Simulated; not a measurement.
# Molecular dynamics, with input and output: CH$_{4}$OZn

The run: molecular dynamics of CH$_{4}$OZn (ZnMe(OH)). Method and program: RKS revPBE/6-31G*.

The geometry comes from this level: PBE0-D4/def2-TZVP. Figures and captions count atoms from 1; the log counts them from 0 in places.

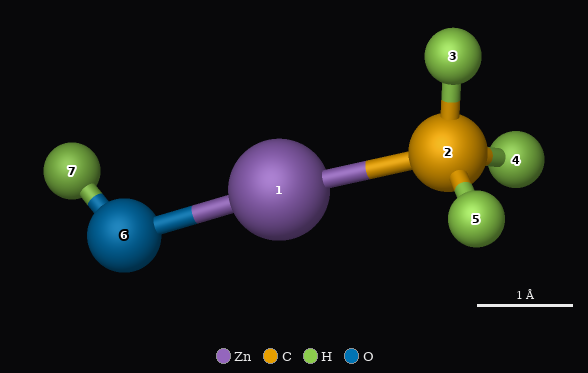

Fig. 1: The structure as given in the input (ball-and-stick view, seen at a tilt; atoms are numbered from 1 in the order of the input). Sticks mark near contacts.

**Results in brief**

- outcome: finished
- mean temperature over the second half: 228 K
- trajectory: 15 steps, 15 fs
- ensemble: nvt_nose_hoover
- temperature in the input: 500 K
- time step: 1 fs
- potential energy (last step): −51556.0468 eV
- SCF solution under orbital rotations (last step): stable
- largest force (length of the vector) (last step): 1.924 eV/Å
- dipole moment (last step): 1.80 D
- hardware: 4 threads of Arm Neoverse V2, 23 GiB of memory available, shared host
- wall time: 10 s (CPU time 35 s)
- peak memory: 0.31 GiB

**Remarks**

So short a trajectory is not equilibrated. The temperature stays far from the 500 K of the thermostat over the second half: the run isn't equilibrated.

**Input**
```yaml
crystal:
  periodic: [false, false, false]
  atoms:
    - {symbol: Zn, position_ang: [-0.065647, 0.026629, -0.685174]}
    - {symbol: C, position_ang: [-0.061784, 0.091179, 1.233489]}
    - {symbol: H, position_ang: [0.958688, 0.044904, 1.618845]}
    - {symbol: H, position_ang: [-0.624576, -0.746666, 1.649558]}
    - {symbol: H, position_ang: [-0.517587, 1.019428, 1.584374]}
    - {symbol: O, position_ang: [-0.166408, 0.044399, -2.461796]}
    - {symbol: H, position_ang: [0.477335, -0.479862, -2.939287]}
basis:
  gaussian: {orbitals: "6-31G*"}
hamiltonian: {xc: {name: revPBE}}
md: {timestep: 1 fs, n_steps: 15, ensemble: nvt_nose_hoover, temperature: 500, initial_velocities: maxwell_boltzmann, seed: 949}
scf: {omitted_lower_state_checks: [starts]}
```

Launched with:
```bash
dft run in.yaml --threads 4 --pin off --events-out ev --progress --plain --max-ram 3916MiB
```

**What the program printed**
```
Functional definition: revPBE
  name "revPBE"
  cite "Zhang & Yang, Phys. Rev. Lett. 80, 890 (1998) doi:10.1103/PhysRevLett.80.890"
  cite "Perdew, Burke & Ernzerhof, Phys. Rev. Lett. 77, 3865 (1996) doi:10.1103/PhysRevLett.77.3865"
  parameter kappa = 1.245
  parameter beta = 0.06672455060314922
  exchange = pbe_x(kappa = kappa, mu = beta*pi^2/3)
  correlation = pbe_c(beta = beta)
these checks for a lower state are left out or cut short: starts
868 factors; their error is unknown
mean field evaluation 1: about -51540.8993 eV, gradient 9.4e1 eV
mean field evaluation 2: about -51438.1957 eV, gradient 2.1e2 eV
mean field evaluation 4: about -51555.9607 eV, gradient 1.2e1 eV
mean field evaluation 8: about -51556.2689 eV, gradient 7.3e-2 eV
mean field evaluation 16: about -51556.2391 eV, gradient 3.5e-5 eV
mean field -51556.23907947 eV, -1894.6568400965 hartree, gradient 3.5e-5 eV, S^2 0.000000; 0 other end points of the search recorded, 0 dependent functions left out
the calculation of the forces begins
reference -51556.23913339 eV, -1894.6568420781 hartree; 24, 24 occupied and 50, 50 virtual orbitals, 868 factors
md step     0: t =     0.00 fs  T =   500.0 K  F+E_penalty+E_count = -51556.23907947 eV  E_kin = 0.323150 eV  conserved = -51555.91592947 eV  (24 SCF iters)
these checks for a lower state are left out or cut short: starts, cluster_reference, orbital_swaps, neighbouring_geometries, increment
868 factors; their error is unknown
mean field -51556.19257819 eV, -1894.6551312062 hartree, gradient 1.6e-5 eV, S^2 0.000000; 0 other end points of the search recorded, 0 dependent functions left out
[... from here on the field's lines of each further geometry are left out, up to the last ...]
md step     1: t =     1.00 fs  T =   436.2 K  F+E_penalty+E_count = -51556.19257819 eV  E_kin = 0.281930 eV  conserved = -51555.91064873 eV  (27 SCF iters)
md step     2: t =     2.00 fs  T =   396.8 K  F+E_penalty+E_count = -51556.16543920 eV  E_kin = 0.256469 eV  conserved = -51555.90897800 eV  (28 SCF iters)
md step     3: t =     3.00 fs  T =   416.8 K  F+E_penalty+E_count = -51556.18239434 eV  E_kin = 0.269409 eV  conserved = -51555.91301099 eV  (29 SCF iters)
md step     4: t =     4.00 fs  T =   424.1 K  F+E_penalty+E_count = -51556.18883273 eV  E_kin = 0.274098 eV  conserved = -51555.91478716 eV  (29 SCF iters)
md step     5: t =     5.00 fs  T =   376.4 K  F+E_penalty+E_count = -51556.15592793 eV  E_kin = 0.243283 eV  conserved = -51555.91273230 eV  (29 SCF iters)
md step     6: t =     6.00 fs  T =   309.6 K  F+E_penalty+E_count = -51556.11046045 eV  E_kin = 0.200084 eV  conserved = -51555.91050330 eV  (29 SCF iters)
md step     7: t =     7.00 fs  T =   270.2 K  F+E_penalty+E_count = -51556.08488724 eV  E_kin = 0.174635 eV  conserved = -51555.91042795 eV  (28 SCF iters)
md step     8: t =     8.00 fs  T =   261.6 K  F+E_penalty+E_count = -51556.08080396 eV  E_kin = 0.169092 eV  conserved = -51555.91194710 eV  (29 SCF iters)
md step     9: t =     9.00 fs  T =   256.0 K  F+E_penalty+E_count = -51556.07748042 eV  E_kin = 0.165439 eV  conserved = -51555.91235063 eV  (28 SCF iters)
md step    10: t =    10.00 fs  T =   246.8 K  F+E_penalty+E_count = -51556.07040379 eV  E_kin = 0.159508 eV  conserved = -51555.91129339 eV  (28 SCF iters)
md step    11: t =    11.00 fs  T =   246.6 K  F+E_penalty+E_count = -51556.07174218 eV  E_kin = 0.159404 eV  conserved = -51555.91283820 eV  (28 SCF iters)
md step    12: t =    12.00 fs  T =   231.4 K  F+E_penalty+E_count = -51556.06258001 eV  E_kin = 0.149563 eV  conserved = -51555.91363250 eV  (28 SCF iters)
md step    13: t =    13.00 fs  T =   192.4 K  F+E_penalty+E_count = -51556.03437223 eV  E_kin = 0.124362 eV  conserved = -51555.91074309 eV  (29 SCF iters)
md step    14: t =    14.00 fs  T =   178.6 K  F+E_penalty+E_count = -51556.02444716 eV  E_kin = 0.115461 eV  conserved = -51555.90983543 eV  (29 SCF iters)
the calculation of the forces begins
reference -51556.04677150 eV, -1894.6497729090 hartree; 24, 24 occupied and 50, 50 virtual orbitals, 868 factors
these checks for a lower state are left out or cut short: starts
868 factors; their error is unknown
mean field -51556.04671790 eV, -1894.6497709391 hartree, gradient 1.7e-5 eV, S^2 0.000000; 0 other end points of the search recorded, 0 dependent functions left out
the calculation of the forces begins
reference -51556.04677150 eV, -1894.6497729090 hartree; 24, 24 occupied and 50, 50 virtual orbitals, 868 factors
md step    15: t =    15.00 fs  T =   210.7 K  F+E_penalty+E_count = -51556.04671790 eV  E_kin = 0.136164 eV  conserved = -51555.91154354 eV  (11 SCF iters)
```

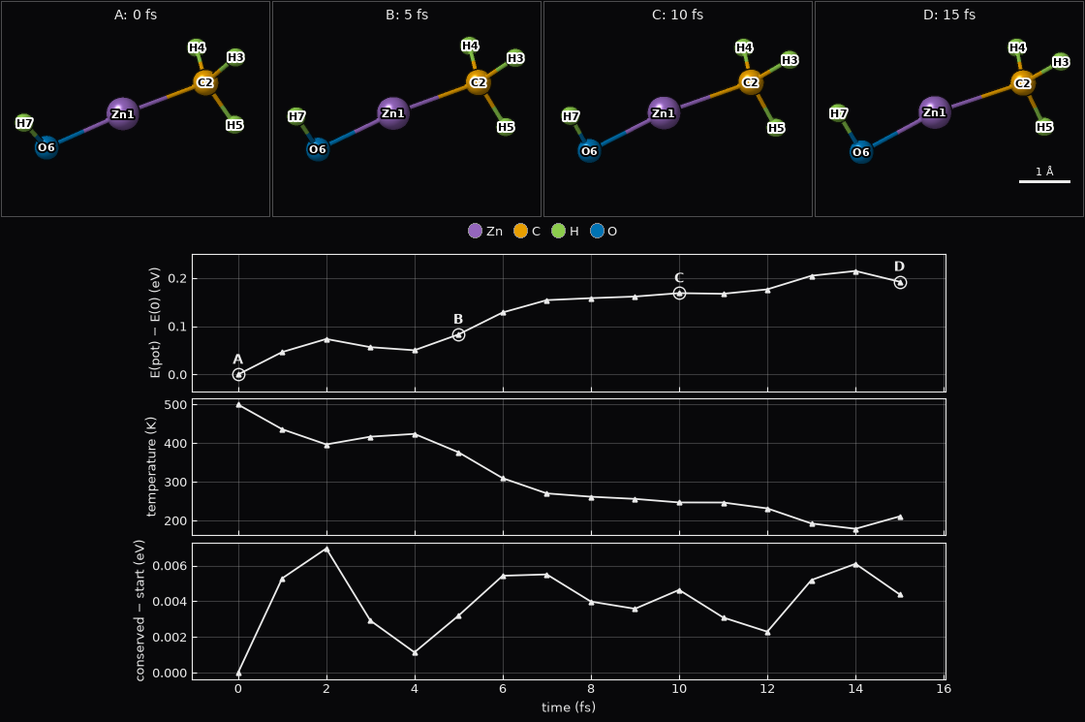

Fig. 2: Frames of the molecular dynamics (ball-and-stick, seen at a tilt) above the curves, on which the letters mark them. The trajectory kept here has 16 frames over 15 fs. The temperature starts at 500 K, ranges from 179 to 500 K and averages 228 K over the second half. The potential energy ends 0.192 eV above its first value. The conserved quantity stays within 0.007 eV. After an unweighted best fit of the last frame on the first, the root-mean-square displacement is 0.12 Å, and O6 has moved furthest (0.20 Å).

```
Total energy: -51556.04677150 eV, -1894.6497729090 hartree
Atom 0 at    -0.074327    -0.008373    -0.695960 Å, force     0.196808     0.349392     0.966943 eV/Å
Atom 1 at    -0.023900     0.151359     1.292260 Å, force    -0.559870    -1.121904    -0.665930 eV/Å
Atom 2 at     0.953494     0.250535     1.807691 Å, force    -0.160601    -0.050161    -0.364685 eV/Å
Atom 3 at    -0.603803    -0.685992     1.782205 Å, force     0.597602     0.300395    -0.373684 eV/Å
Atom 4 at    -0.636578     1.016172     1.529011 Å, force    -0.158285     0.775706     0.169229 eV/Å
Atom 5 at    -0.148657     0.137357    -2.488026 Å, force     1.035391    -1.615720     0.134004 eV/Å
Atom 6 at     0.410607    -0.665158    -2.789789 Å, force    -0.951044     1.362291     0.134124 eV/Å
Dipole moment:     0.133823    -0.263256     0.229292 e Å
Checks for a lower state left out: starts
```

**Trajectory as extended XYZ (Å, eV, eV/Å), 16 frames, from step=0 to step=15**
```
7
Properties=species:S:1:pos:R:3:forces:R:3 step=0 time_fs=0.0 energy=-51556.23908 temperature=500.0
Zn   -0.0656    0.0266   -0.6852    0.0882  -0.0690  -0.0095
C    -0.0618    0.0912    1.2335   -0.0431  -0.0128  -0.8611
H     0.9587    0.0449    1.6188    0.3484  -0.0089   0.1947
H    -0.6246   -0.7467    1.6496   -0.1902  -0.2810   0.2114
H    -0.5176    1.0194    1.5844   -0.1498   0.3205   0.2039
O    -0.1664    0.0444   -2.4618   -0.7029   0.5750   0.6309
H     0.4773   -0.4799   -2.9393    0.6493  -0.5239  -0.3704
7
Properties=species:S:1:pos:R:3:forces:R:3 step=1 time_fs=1.0 energy=-51556.19258 temperature=436.2
Zn   -0.0664    0.0242   -0.6864    0.1190  -0.0448   0.1085
C    -0.0587    0.0973    1.2405    0.1028  -1.2381  -1.0147
H     0.9503    0.0640    1.6543    0.4159  -0.0568   0.1052
H    -0.6247   -0.7575    1.6627    0.0557   0.1619   0.0004
H    -0.5074    1.0048    1.5699   -0.6620   1.1555   0.5215
O    -0.1649    0.0507   -2.4657   -1.2514   1.0620   1.1065
H     0.4667   -0.4876   -2.9126    1.2201  -1.0397  -0.8274
7
Properties=species:S:1:pos:R:3:forces:R:3 step=2 time_fs=2.0 energy=-51556.16544 temperature=396.8
Zn   -0.0672    0.0217   -0.6877    0.1559  -0.0203   0.2323
C    -0.0555    0.1025    1.2468    0.2596  -1.9908  -0.9655
H     0.9458    0.0825    1.6907    0.3206  -0.0896  -0.0439
H    -0.6243   -0.7667    1.6758    0.2449   0.5280  -0.1704
H    -0.5036    1.0012    1.5605   -0.9641   1.5750   0.6679
O    -0.1642    0.0576   -2.4689   -1.0611   0.9309   1.0036
H     0.4677   -0.5053   -2.8939    1.0440  -0.9333  -0.7240
7
Properties=species:S:1:pos:R:3:forces:R:3 step=3 time_fs=3.0 energy=-51556.18239 temperature=416.8
Zn   -0.0680    0.0193   -0.6889    0.1960   0.0049   0.3554
C    -0.0521    0.1060    1.2522    0.2495  -1.8841  -0.6823
H     0.9444    0.1002    1.7267    0.1202  -0.1057  -0.2348
H    -0.6216   -0.7709    1.6872    0.3280   0.7312  -0.2633
H    -0.5091    1.0127    1.5574   -0.8833   1.2751   0.5561
O    -0.1641    0.0650   -2.4716   -0.2844   0.2386   0.5023
H     0.4787   -0.5320   -2.8821    0.2740  -0.2600  -0.2335
7
Properties=species:S:1:pos:R:3:forces:R:3 step=4 time_fs=4.0 energy=-51556.18883 temperature=424.1
Zn   -0.0687    0.0168   -0.6901    0.2319   0.0351   0.4694
C    -0.0485    0.1081    1.2571    0.0807  -1.0827  -0.3012
H     0.9442    0.1168    1.7604   -0.0982  -0.1082  -0.4311
H    -0.6157   -0.7681    1.6962    0.2930   0.7425  -0.2670
H    -0.5229    1.0364    1.5597   -0.5012   0.4514   0.2726
O    -0.1642    0.0726   -2.4739    0.5220  -0.5409   0.0213
H     0.4923   -0.5611   -2.8726   -0.5283   0.5028   0.2360
7
Properties=species:S:1:pos:R:3:forces:R:3 step=5 time_fs=5.0 energy=-51556.15593 temperature=376.4
Zn   -0.0694    0.0144   -0.6912    0.2568   0.0744   0.5700
C    -0.0448    0.1092    1.2618   -0.1021  -0.0464  -0.0183
H     0.9430    0.1324    1.7901   -0.2575  -0.1017  -0.5938
H    -0.6071   -0.7581    1.7026    0.1481   0.5671  -0.1851
H    -0.5416    1.0644    1.5645   -0.0466  -0.4355  -0.0245
O    -0.1640    0.0799   -2.4762    1.0226  -1.0717  -0.2238
H     0.5009   -0.5854   -2.8608   -1.0214   1.0138   0.4755
7
Properties=species:S:1:pos:R:3:forces:R:3 step=6 time_fs=6.0 energy=-51556.11046 temperature=309.6
Zn   -0.0700    0.0119   -0.6922    0.2672   0.1234   0.6575
C    -0.0412    0.1104    1.2665   -0.2117   0.8915   0.0597
H     0.9394    0.1471    1.8140   -0.3087  -0.0903  -0.6922
H    -0.5970   -0.7428    1.7072   -0.0795   0.2408  -0.0353
H    -0.5607    1.0882    1.5692    0.3172  -1.0809  -0.2419
O    -0.1631    0.0865   -2.4787    1.1501  -1.2509  -0.2131
H     0.4997   -0.6000   -2.8444   -1.1346   1.1663   0.4653
7
Properties=species:S:1:pos:R:3:forces:R:3 step=7 time_fs=7.0 energy=-51556.08489 temperature=270.2
Zn   -0.0707    0.0095   -0.6931    0.2635   0.1792   0.7341
C    -0.0378    0.1122    1.2712   -0.2713   1.5709  -0.0616
H     0.9328    0.1609    1.8313   -0.2329  -0.0770  -0.7085
H    -0.5876   -0.7251    1.7115   -0.3312  -0.1527   0.1401
H    -0.5768    1.1017    1.5715    0.5348  -1.4008  -0.3602
O    -0.1616    0.0924   -2.4813    0.9150  -1.0514   0.0193
H     0.4876   -0.6035   -2.8236   -0.8777   0.9319   0.2368
7
Properties=species:S:1:pos:R:3:forces:R:3 step=8 time_fs=8.0 energy=-51556.08080 temperature=261.6
Zn   -0.0712    0.0071   -0.6940    0.2494   0.2366   0.8020
C    -0.0346    0.1153    1.2758   -0.3583   1.8722  -0.3061
H     0.9239    0.1739    1.8419   -0.0392  -0.0639  -0.6404
H    -0.5815   -0.7089    1.7172   -0.5142  -0.4797   0.2717
H    -0.5878    1.1018    1.5703    0.5986  -1.4041  -0.3867
O    -0.1595    0.0977   -2.4839    0.3456  -0.4656   0.4262
H     0.4672   -0.5980   -2.8005   -0.2818   0.3046  -0.1665
7
Properties=species:S:1:pos:R:3:forces:R:3 step=9 time_fs=9.0 energy=-51556.07748 temperature=256.0
Zn   -0.0718    0.0048   -0.6947    0.2314   0.2883   0.8619
C    -0.0317    0.1200    1.2802   -0.5174   1.6791  -0.5802
H     0.9147    0.1863    1.8463    0.2320  -0.0536  -0.5052
H    -0.5802   -0.6973    1.7254   -0.5369  -0.6088   0.2903
H    -0.5930    1.0884    1.5655    0.5012  -1.1016  -0.3270
O    -0.1572    0.1026   -2.4862   -0.4049   0.3729   0.8977
H     0.4440   -0.5896   -2.7790    0.4946  -0.5763  -0.6375
7
Properties=species:S:1:pos:R:3:forces:R:3 step=10 time_fs=10.0 energy=-51556.07040 temperature=246.8
Zn   -0.0723    0.0025   -0.6952    0.2165   0.3269   0.9130
C    -0.0292    0.1259    1.2842   -0.6845   0.9579  -0.8217
H     0.9078    0.1983    1.8459    0.5049  -0.0483  -0.3442
H    -0.5841   -0.6915    1.7364   -0.3729  -0.5012   0.1771
H    -0.5935    1.0646    1.5575    0.2274  -0.4964  -0.1811
O    -0.1551    0.1078   -2.4879   -0.9272   1.0047   1.2139
H     0.4256   -0.5867   -2.7636    1.0356  -1.2436  -0.9569
7
Properties=species:S:1:pos:R:3:forces:R:3 step=11 time_fs=11.0 energy=-51556.07174 temperature=246.6
Zn   -0.0727    0.0002   -0.6957    0.2092   0.3475   0.9523
C    -0.0273    0.1327    1.2875   -0.7124  -0.1517  -1.0078
H     0.9056    0.2097    1.8422    0.6803  -0.0493  -0.2154
H    -0.5916   -0.6905    1.7491   -0.0850  -0.2385  -0.0187
H    -0.5917    1.0359    1.5478   -0.2078   0.3528   0.0374
O    -0.1536    0.1136   -2.4890   -0.8090   0.8920   1.1798
H     0.4170   -0.5958   -2.7573    0.9248  -1.1528  -0.9276
7
Properties=species:S:1:pos:R:3:forces:R:3 step=12 time_fs=12.0 energy=-51556.06258 temperature=231.4
Zn   -0.0732   -0.0020   -0.6959    0.2084   0.3518   0.9770
C    -0.0259    0.1393    1.2899   -0.5425  -1.2950  -1.1097
H     0.9100    0.2207    1.8364    0.6777  -0.0544  -0.1658
H    -0.5999   -0.6918    1.7617    0.2221   0.0486  -0.2183
H    -0.5920    1.0106    1.5385   -0.6779   1.2167   0.2671
O    -0.1526    0.1200   -2.4893   -0.1700   0.0989   0.8615
H     0.4174   -0.6159   -2.7599    0.2823  -0.3666  -0.6118
7
Properties=species:S:1:pos:R:3:forces:R:3 step=13 time_fs=13.0 energy=-51556.03437 temperature=192.4
Zn   -0.0736   -0.0042   -0.6961    0.2092   0.3479   0.9862
C    -0.0249    0.1449    1.2915   -0.3452  -1.9720  -1.0724
H     0.9208    0.2312    1.8290    0.4863  -0.0588  -0.2010
H    -0.6060   -0.6926    1.7721    0.4631   0.2599  -0.3604
H    -0.5987    0.9970    1.5317   -0.9160   1.6875   0.3959
O    -0.1517    0.1264   -2.4891    0.5096  -0.8072   0.4934
H     0.4204   -0.6394   -2.7684   -0.4070   0.5428  -0.2417
7
Properties=species:S:1:pos:R:3:forces:R:3 step=14 time_fs=14.0 energy=-51556.02445 temperature=178.6
Zn   -0.0740   -0.0063   -0.6961    0.2065   0.3450   0.9820
C    -0.0243    0.1489    1.2922   -0.3533  -1.8622  -0.8885
H     0.9363    0.2412    1.8197    0.1729  -0.0579  -0.2843
H    -0.6078   -0.6910    1.7792    0.5931   0.3479  -0.4149
H    -0.6142    0.9995    1.5287   -0.7114   1.4851   0.3475
O    -0.1504    0.1323   -2.4887    0.9308  -1.4182   0.2338
H     0.4195   -0.6579   -2.7792   -0.8387   1.1604   0.0244
7
Properties=species:S:1:pos:R:3:forces:R:3 step=15 time_fs=15.0 energy=-51556.04672 temperature=210.7
Zn   -0.0743   -0.0084   -0.6960    0.1968   0.3494   0.9669
C    -0.0239    0.1514    1.2923   -0.5599  -1.1219  -0.6659
H     0.9535    0.2505    1.8077   -0.1606  -0.0502  -0.3647
H    -0.6038   -0.6860    1.7822    0.5976   0.3004  -0.3737
H    -0.6366    1.0162    1.5290   -0.1583   0.7757   0.1692
O    -0.1487    0.1374   -2.4880    1.0354  -1.6157   0.1340
H     0.4106   -0.6652   -2.7898   -0.9510   1.3623   0.1341
```
